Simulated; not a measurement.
# Geometry relaxation, with input and output: CH$_{5}$N

- system: CH$_{5}$N
- method: RKS PBE0-D4/def2-TZVP

Figures and captions count atoms from 1; the log counts them from 0 in places.

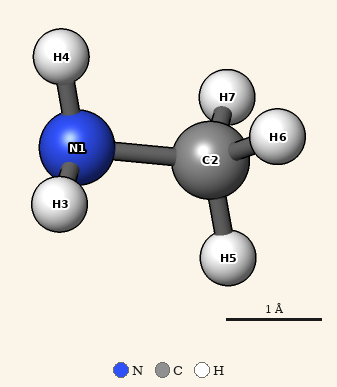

*The structure as given in the input (ball-and-stick view, seen at a tilt; atoms are numbered from 1 in the order of the input).*

Bond lengths as drawn: C–H 1.09 Å, C–N 1.47 Å and H–N 1.01 to 1.02 Å.

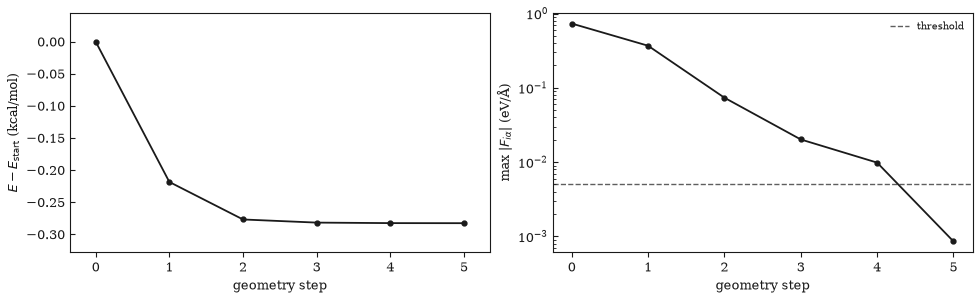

*Progress of the relaxation, step by step (the first geometry is step 0 here and step 1 in the log).*

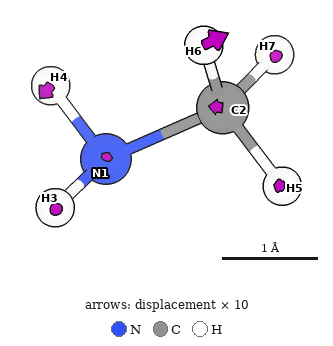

*The starting structure with the displacements as pink arrows, magnified 10 times (ball-and-stick view, seen at a tilt). The two geometries are laid on each other by the best rigid fit.*

Over 5 geometry steps the energy falls by 0.28 kcal/mol. The largest force component goes from 0.73 to 0.00086 eV/Å. The largest move after the best rigid fit is that of H6, 0.032 Å. Largest moves by element: H 0.032 Å, C 0.016 Å, N 0.009 Å. Among the contacts that change: N1–C2 1.472 → 1.453 Å, C2–H6 1.093 → 1.100 Å. Among the angles that change: N1–C2–H6 112.8° → 115.4°. (Atoms are counted from 1 in the order of the input.)

The input and output of the run follow.

### Input
```yaml
crystal:
  periodic: [false, false, false]
  atoms:
    - {symbol: N, position_ang: [0.489888, 0.536415, 0.084787]}
    - {symbol: C, position_ang: [0.884265, -0.851862, -0.206875]}
    - {symbol: H, position_ang: [1.051381, 0.906977, 0.844336]}
    - {symbol: H, position_ang: [0.676714, 1.111845, -0.731116]}
    - {symbol: H, position_ang: [0.688974, -1.474005, 0.667886]}
    - {symbol: H, position_ang: [1.940491, -0.945158, -0.470132]}
    - {symbol: H, position_ang: [0.278321, -1.218806, -1.035934]}
basis:
  gaussian: {orbitals: def2-TZVP}
hamiltonian: {xc: pbe0, dispersion: d4}
relax: {f_tol: 0.005, max_steps: 200}
```

Launch command:
```bash
dft run in.yaml --threads 4 --pin off --events-out ev --progress --plain --max-ram 9574MiB
```

### Log
```
Functional definition: PBE0
  name "PBE0"
  cite "Adamo & Barone, J. Chem. Phys. 110, 6158 (1999) doi:10.1063/1.478522"
  cite "Perdew, Burke & Ernzerhof, Phys. Rev. Lett. 77, 3865 (1996) doi:10.1103/PhysRevLett.77.3865"
  parent pbe
  parameter a = 0.25
  parameter kappa = 0.804
  parameter beta = 0.06672455060314922
  exchange = (1 - a)*pbe_x(kappa = kappa, mu = beta*pi^2/3) + a*exact_x
  correlation = pbe_c(beta = beta)
555 factors; their error is unknown
mean field evaluation 1: about -2599.9876 eV, gradient 5.5e1 eV
mean field evaluation 2: about -2595.7803 eV, gradient 6.9e1 eV
mean field evaluation 4: about -2606.2131 eV, gradient 2.8e0 eV
mean field evaluation 8: about -2606.2206 eV, gradient 3.5e-2 eV
mean field -2606.22060779 eV, -95.7768407764 hartree, gradient 1.5e-5 eV, S^2 0.000000; 0 other end points of the search recorded, 0 dependent functions left out
the calculation of the forces begins
reference -2606.22063015 eV, -95.7768415984 hartree; 9, 9 occupied and 83, 83 virtual orbitals, 555 factors
relax step   1: F+E_penalty+E_count = -2606.26657597 eV  Δ(F+E_penalty+E_count) = +0.000e0 eV  max|allowed force component| = 7.331e-1 eV/Å  Δτ_max = 0.0000 Å  (23 SCF iters, accepted)
these checks for a lower state are left out or cut short: starts, cluster_reference, orbital_swaps, neighbouring_geometries, increment
555 factors; their error is unknown
mean field evaluation 16: about -2606.2385 eV, gradient 2.8e-3 eV
mean field -2606.23006267 eV, -95.7771882368 hartree, gradient 1.9e-5 eV, S^2 0.000000; 0 other end points of the search recorded, 0 dependent functions left out
the calculation of the forces begins
reference -2606.23008516 eV, -95.7771890636 hartree; 9, 9 occupied and 83, 83 virtual orbitals, 555 factors
relax step   2: F+E_penalty+E_count = -2606.27604538 eV  Δ(F+E_penalty+E_count) = -9.469e-3 eV  max|allowed force component| = 3.685e-1 eV/Å  Δτ_max = 0.0226 Å  (28 SCF iters, accepted)
these checks for a lower state are left out or cut short: starts, cluster_reference, orbital_swaps, neighbouring_geometries, increment
555 factors; their error is unknown
mean field -2606.23256033 eV, -95.7772800242 hartree, gradient 1.9e-5 eV, S^2 0.000000; 0 other end points of the search recorded, 0 dependent functions left out
the calculation of the forces begins
reference -2606.23258295 eV, -95.7772808554 hartree; 9, 9 occupied and 83, 83 virtual orbitals, 555 factors
relax step   3: F+E_penalty+E_count = -2606.27857662 eV  Δ(F+E_penalty+E_count) = -2.531e-3 eV  max|allowed force component| = 7.360e-2 eV/Å  Δτ_max = 0.0073 Å  (28 SCF iters, accepted)
these checks for a lower state are left out or cut short: starts, cluster_reference, orbital_swaps, neighbouring_geometries, increment
555 factors; their error is unknown
mean field evaluation 32: about -2606.2328 eV, gradient 1.1e-4 eV
mean field -2606.23278066 eV, -95.7772881212 hartree, gradient 1.9e-5 eV, S^2 0.000000; 0 other end points of the search recorded, 0 dependent functions left out
the calculation of the forces begins
reference -2606.23280330 eV, -95.7772889533 hartree; 9, 9 occupied and 83, 83 virtual orbitals, 555 factors
relax step   4: F+E_penalty+E_count = -2606.27878883 eV  Δ(F+E_penalty+E_count) = -2.122e-4 eV  max|allowed force component| = 2.018e-2 eV/Å  Δτ_max = 0.0052 Å  (29 SCF iters, accepted)
these checks for a lower state are left out or cut short: starts, cluster_reference, orbital_swaps, neighbouring_geometries, increment
555 factors; their error is unknown
mean field -2606.23281433 eV, -95.7772893585 hartree, gradient 1.9e-5 eV, S^2 0.000000; 0 other end points of the search recorded, 0 dependent functions left out
the calculation of the forces begins
reference -2606.23283697 eV, -95.7772901906 hartree; 9, 9 occupied and 83, 83 virtual orbitals, 555 factors
relax step   5: F+E_penalty+E_count = -2606.27882263 eV  Δ(F+E_penalty+E_count) = -3.379e-5 eV  max|allowed force component| = 9.847e-3 eV/Å  Δτ_max = 0.0010 Å  (29 SCF iters, accepted)
these checks for a lower state are left out or cut short: starts, cluster_reference, orbital_swaps, neighbouring_geometries, increment
555 factors; their error is unknown
mean field -2606.23281984 eV, -95.7772895611 hartree, gradient 1.9e-5 eV, S^2 0.000000; 0 other end points of the search recorded, 0 dependent functions left out
the calculation of the forces begins
reference -2606.23284249 eV, -95.7772903933 hartree; 9, 9 occupied and 83, 83 virtual orbitals, 555 factors
relax step   6: F+E_penalty+E_count = -2606.27882803 eV  Δ(F+E_penalty+E_count) = -5.406e-6 eV  max|allowed force component| = 8.582e-4 eV/Å  Δτ_max = 0.0021 Å  (29 SCF iters, accepted)
555 factors; their error is unknown
mean field evaluation 64: about -2606.2328 eV, gradient 3.5e-2 eV
mean field -2606.23281984 eV, -95.7772895611 hartree, gradient 1.9e-5 eV, S^2 0.000000; 1 other end points of the search recorded, 0 dependent functions left out
the calculation of the forces begins
reference -2606.23284249 eV, -95.7772903933 hartree; 9, 9 occupied and 83, 83 virtual orbitals, 555 factors
Total energy: -2606.27885068 eV, -95.7789811632 hartree
Atom 0 at     0.495303     0.531584     0.079087 Å, force    -0.000179    -0.000858    -0.000093 eV/Å
Atom 1 at     0.890682    -0.836933    -0.207478 Å, force    -0.000062     0.000494     0.000052 eV/Å
Atom 2 at     1.040066     0.907008     0.844676 Å, force     0.000400     0.000227     0.000700 eV/Å
Atom 3 at     0.667425     1.127084    -0.720661 Å, force    -0.000193     0.000463    -0.000547 eV/Å
Atom 4 at     0.686272    -1.462963     0.664038 Å, force    -0.000278    -0.000017     0.000415 eV/Å
Atom 5 at     1.947523    -0.975160    -0.478915 Å, force     0.000315    -0.000154    -0.000213 eV/Å
Atom 6 at     0.282762    -1.225214    -1.027794 Å, force    -0.000004    -0.000155    -0.000314 eV/Å
Dipole moment:     0.272781     0.026191    -0.061245 e Å
```

### Trajectory as extended XYZ (Å, eV, eV/Å), 6 frames, from step=1 to step=6
```
7
Properties=species:S:1:pos:R:3:forces:R:3 step=1 energy=-2606.26658
N     0.4899    0.5364    0.0848    0.0633  -0.3497  -0.1455
C     0.8843   -0.8519   -0.2069   -0.1156   0.7331   0.1827
H     1.0514    0.9070    0.8443   -0.0431  -0.0271  -0.1105
H     0.6767    1.1118   -0.7311   -0.0257  -0.0134   0.1786
H     0.6890   -1.4740    0.6679   -0.0387  -0.0362  -0.0297
H     1.9405   -0.9452   -0.4701    0.1531  -0.2166  -0.0882
H     0.2783   -1.2188   -1.0359    0.0067  -0.0900   0.0125
7
Properties=species:S:1:pos:R:3:forces:R:3 step=2 energy=-2606.27605
N     0.4884    0.5353    0.0835    0.1146  -0.2689  -0.0992
C     0.8903   -0.8430   -0.2075   -0.1311   0.3685   0.1033
H     1.0468    0.9067    0.8424   -0.0168   0.0114  -0.0211
H     0.6698    1.1196   -0.7241   -0.0175   0.0212   0.0577
H     0.6858   -1.4663    0.6646   -0.0047  -0.0332   0.0012
H     1.9468   -0.9662   -0.4753    0.0543  -0.0494  -0.0264
H     0.2821   -1.2207   -1.0306    0.0012  -0.0497  -0.0155
7
Properties=species:S:1:pos:R:3:forces:R:3 step=3 energy=-2606.27858
N     0.4926    0.5301    0.0804    0.0254   0.0736   0.0041
C     0.8900   -0.8357   -0.2068   -0.0053  -0.0618  -0.0109
H     1.0448    0.9043    0.8417   -0.0192   0.0115   0.0041
H     0.6670    1.1235   -0.7209   -0.0154   0.0089   0.0076
H     0.6844   -1.4625    0.6638    0.0067  -0.0110  -0.0022
H     1.9475   -0.9707   -0.4767    0.0036  -0.0127  -0.0019
H     0.2837   -1.2235   -1.0286    0.0044  -0.0085  -0.0008
7
Properties=species:S:1:pos:R:3:forces:R:3 step=4 energy=-2606.27879
N     0.4943    0.5320    0.0800    0.0202  -0.0072  -0.0031
C     0.8906   -0.8367   -0.2072    0.0003  -0.0068  -0.0039
H     1.0425    0.9080    0.8432   -0.0075  -0.0061   0.0019
H     0.6657    1.1277   -0.7200   -0.0049  -0.0078  -0.0026
H     0.6851   -1.4641    0.6632    0.0003   0.0079   0.0031
H     1.9478   -0.9758   -0.4778   -0.0059   0.0100   0.0034
H     0.2841   -1.2257   -1.0284   -0.0025   0.0101   0.0012
7
Properties=species:S:1:pos:R:3:forces:R:3 step=5 energy=-2606.27882
N     0.4949    0.5316    0.0797    0.0098   0.0020  -0.0017
C     0.8906   -0.8369   -0.2073   -0.0014  -0.0003  -0.0002
H     1.0418    0.9074    0.8437   -0.0044  -0.0027   0.0001
H     0.6661    1.1269   -0.7205   -0.0027  -0.0031   0.0008
H     0.6854   -1.4635    0.6637    0.0004   0.0011   0.0000
H     1.9477   -0.9752   -0.4780   -0.0013   0.0018   0.0004
H     0.2835   -1.2249   -1.0284   -0.0003   0.0011   0.0007
7
Properties=species:S:1:pos:R:3:forces:R:3 step=6 energy=-2606.27883
N     0.4953    0.5316    0.0791   -0.0002  -0.0009  -0.0001
C     0.8907   -0.8369   -0.2075   -0.0001   0.0005   0.0001
H     1.0401    0.9070    0.8447    0.0004   0.0002   0.0007
H     0.6674    1.1271   -0.7207   -0.0002   0.0005  -0.0005
H     0.6863   -1.4630    0.6640   -0.0003   0.0000   0.0004
H     1.9475   -0.9752   -0.4789    0.0003  -0.0002  -0.0002
H     0.2828   -1.2252   -1.0278    0.0000  -0.0002  -0.0003
```

### Key numbers

| quantity | value |
| --- | --- |
| outcome | converged |
| total energy | −2606.2789 eV |
| mean-field energy | −2606.2328 eV |
| dispersion energy | −0.0460 eV |
| SCF solution under orbital rotations | stable |
| largest force (length of the vector) at the end | 0.001 eV/Å |
| dipole moment | 1.35 D |
| hardware | 4 threads of Arm Neoverse V1, 23 GiB of memory available, shared host |
| wall time | 3.2 s (CPU time 11 s) |
| peak memory | 0.45 GiB |
